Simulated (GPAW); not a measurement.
**MoS2: plasmons and their dispersion**

Wanted: the plasmon energy of MoS2 and how it moves with q. The cell comes from an older database entry, whose edges can differ from later determinations, mostly by under a per cent.

Method: DFT, LDA, plane-wave PAW (GPAW data sets), scalar-relativistic, RPA, finite momentum transfer, in GPAW 26.7.0.

The database entry behind the starting cell differs from later determinations by our own check (about 0.3 % long), so it need not match the best structure at ambient conditions.

## Step 1: Set-up

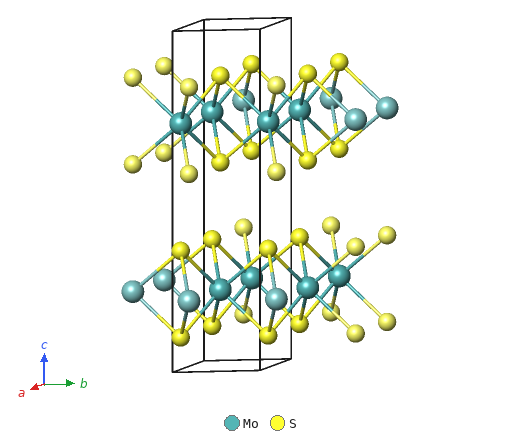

Start, viewed slightly off an axis; molybdenum teal, sulfur yellow. 2×2×1 cells are drawn. Some periodic images of atoms are drawn too.

Structure file:

```
Mo S
1.0
     3.16900    0.00000    0.00000
    -1.58450    2.74443    0.00000
     0.00000    0.00000   12.32400
Mo S
2 4
Direct
  0.66667 0.33333 0.75000
  0.33333 0.66667 0.25000
  0.66667 0.33333 0.37700
  0.33333 0.66667 0.87700
  0.66667 0.33333 0.12300
  0.33333 0.66667 0.62300
```

## Step 2: Bands for the response

The response needs many more empty bands than the density does.

This step: DFT, LDA, plane-wave PAW (GPAW data sets), scalar-relativistic, bands at fixed density (GPAW 26.7.0).

File nscf.py:

```python
from ase.dft.bandgap import bandgap
from gpaw import GPAW, FermiDirac

calc = GPAW('gs.gpw').fixed_density(kpts={'size': (12, 12, 3), 'gamma': True}, nbands=108, convergence={'bands': 102},
                                    occupations=FermiDirac(0.001), txt='nscf.txt')
print('gap (eV)', bandgap(calc, output=None)[0])
print('direct gap (eV)', bandgap(calc, direct=True, output=None)[0])
print('top band over the Fermi level (eV)', min(calc.get_eigenvalues(kpt=k)[101] for k in range(len(calc.get_ibz_k_points()))) - calc.get_fermi_level())
calc.write('full.gpw', mode='all')
```

On the command line:

```
$ OMP_NUM_THREADS=1 python nscf.py
```

Numbers of over 12 decimals in the logs are rounded to 6 here.

The log of the run:

```text
Diagonalizing LCAO Hamiltonian
Converting LCAO to pw mode
convergence criteria:
- Maximum integral of absolute [eigenst]ate change: 4e-08 eV^2 / valence electron
maximum number of iterations: 150

SCF iterations
|iter     |      energy | eigst |  dens |
|iter:   1||             | +3.67 |       |
|iter:   2||             | +2.50 |       |
|iter:   3||             | +1.57 |       |
[...]
|iter:  26||             | -7.10 |       |
|iter:  27||             | -7.39 |       |
|iter:  28||             | -7.60c|       |
SCF steps: 28
  __  _  _
 | _ |_)|_||  |
 |__||  | ||/\| - 26.7.0

Versions:
  Python: 3.12.14
  ASE:    3.29.0
  Numpy:  2.5.5
  Scipy:  1.18.1
  Libxc:  7.0.0

Input parameters:
  mode=PW(ecut=500.0),
  convergence={'bands': 102},
  gpts=array([18, 18, 64]),
  kpts=MonkhorstPack(size=(12, 12, 3), gamma=True),
  maxiter=150,
  nbands=108,
  occupations=Occupations(name='fermi-dirac', width=0.001, fixmagmom=False),
  parallel={},
  xc=XC(name='LDA')

--- standard output ---
gap (eV) 0.809349
direct gap (eV) 1.636143
top band over the Fermi level (eV) 34.839965
```

Run time: 13 min. Hardware: 1 thread of Arm Neoverse V1, shared host; peak memory 0.46 GiB.

This step gave:

* gap on the k-mesh: 0.8093 eV
* direct gap on the mesh: 1.636 eV

## Step 3: Loss at finite momentum

At finite momentum transfer the loss function −Im 1/ε shows plasmons and single-particle transitions.

This step: DFT, LDA, plane-wave PAW (GPAW data sets), scalar-relativistic, RPA, finite momentum transfer (GPAW 26.7.0).

File eels.py:

```python
import numpy as np
from gpaw.response.df import DielectricFunction

df = DielectricFunction('full.gpw', frequencies={'type': 'nonlinear', 'domega0': 0.03, 'omega2': 8},
                        ecut=50,
                        eta=0.15,
                        nbands=102,
                        txt='df.txt')
for i, q_c in enumerate([[0.0833333333, 0.0000000000, 0.0000000000], [0.1666666667, 0.0000000000, 0.0000000000], [0.2500000000, 0.0000000000, 0.0000000000], [0.3333333333, 0.0000000000, 0.0000000000], [0.4166666667, 0.0000000000, 0.0000000000]]):
    df.get_eels_spectrum(xc='RPA', q_c=np.array(q_c), filename=f'eels_{i}.csv')
```

On the command line:

```
$ OMP_NUM_THREADS=1 python eels.py
```

The log of the run:

```text
Using integrator: PointIntegrator
NonLinearFrequencyDescriptor(from 0.000 to 99.342 eV, 540 points)
Nonperiodic BCs:  [False False False]
Using integrator: PointIntegrator
NonLinearFrequencyDescriptor(from 0.000 to 99.342 eV, 540 points)
Nonperiodic BCs:  [False False False]

Calculating chi0 body with:
    Ground state adapter containing:
    Number of spins: 1
    Number of kpoints: 432
    Number of irreducible kpoints: 50
    Number of completely occupied states: 26
    Number of partially occupied states: 26

    Linear response parametrization:
    q_c: [0.0833333333, 0.0, 0.0]
    Number of frequency points: 540
    Planewave cutoff: 50.0
    Number of bands: 102
    Number of planewaves: 81
    Broadening (eta): 0.15

Integrating chi0 body.

Symmetries of q_c:
    Direct symmetries (Uq -> q): 2
    Indirect symmetries (TUq -> q): 0
In total 2 allowed symmetries.

234 groups of equivalent kpoints. 45.833333% reduction.

Integral kind: spectral function
```

Wall time 14 min (1 thread); peak memory 0.46 GiB.

Read-outs, printed or worked out from the files:

* centre of weight of the strongest loss peak in the window: 23.58 eV

The loss function −Im 1/ε(q,E) has structure finer than the step of the table below, so its rows give means over 2.5 eV, whole bins alone (the curve runs from 0 to 34.8 eV). Peaks (eV: height): q = 0.19 Å⁻¹ 23.89: 3.02; q = 0.38 Å⁻¹ 23.74: 2.92; q = 0.57 Å⁻¹ 24.81: 2.60; q = 0.76 Å⁻¹ 25.13: 2.28; q = 0.95 Å⁻¹ 25.13: 1.95.

The momentum lies along (0.87, 0.50, 0.00); shown as far as the bands summed reach, 35 eV. Loss function −Im 1/ε(q,E) against energy loss; means over each step:

```csv
energy loss (eV),q = 0.19 Å⁻¹,q = 0.38 Å⁻¹,q = 0.57 Å⁻¹,q = 0.76 Å⁻¹,q = 0.95 Å⁻¹
2.5,0.0276,0.0287,0.0299,0.0302,0.0275
5.0,0.0889,0.0896,0.0910,0.0918,0.0892
7.5,0.242,0.232,0.215,0.193,0.173
10.0,0.267,0.286,0.303,0.307,0.297
12.5,0.326,0.312,0.292,0.273,0.258
15.0,0.490,0.479,0.452,0.410,0.360
17.5,0.890,0.830,0.750,0.667,0.592
20.0,1.38,1.28,1.13,0.960,0.797
22.5,2.45,2.18,1.81,1.46,1.17
25.0,2.49,2.47,2.38,2.15,1.80
27.5,0.995,1.10,1.25,1.42,1.48
30.0,0.394,0.464,0.569,0.716,0.887
32.5,0.191,0.225,0.276,0.347,0.460
```

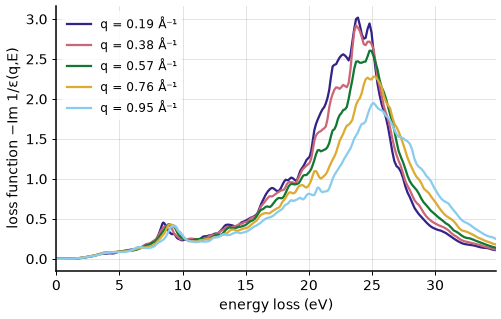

Loss function −Im 1/ε(q,E), plotted against energy loss.

## Step 4: What came out

| Item | Value |
| --- | --- |
| centre of weight of the strongest loss peak in the window (loss at finite momentum, q = 0.19 per Å) | 23.6 eV |

What this shows: At q = 0.19 Å⁻¹ the loss function has distinct maxima near 8.5 eV, 23.8 eV and 24.8 eV. Loss at finite momentum: the centre of weight of the main loss peak, taken over the points above half height, moves from 23.6 eV at q = 0.19 Å⁻¹ to 25.6 eV at 0.95 Å⁻¹. Heights and fine structure depend on the k-mesh and the broadening typed. The window ends at 35 eV, and stronger loss can lie above it. Excitons are missing, and the LDA gap sets the onset of loss too low as a rule.

[Machine, clock and banner lines and Python warnings are left out of the logs.]

[Logs are printed without paths, hosts, clocks, repeated set-up lines and the standing remarks that a program may print on its own settings, such as how far it seeks lower states.]

[Hosts, paths, dates, database ids (printed as entryN), source tags and the programs' standing remarks are cut or masked in the printed files.]
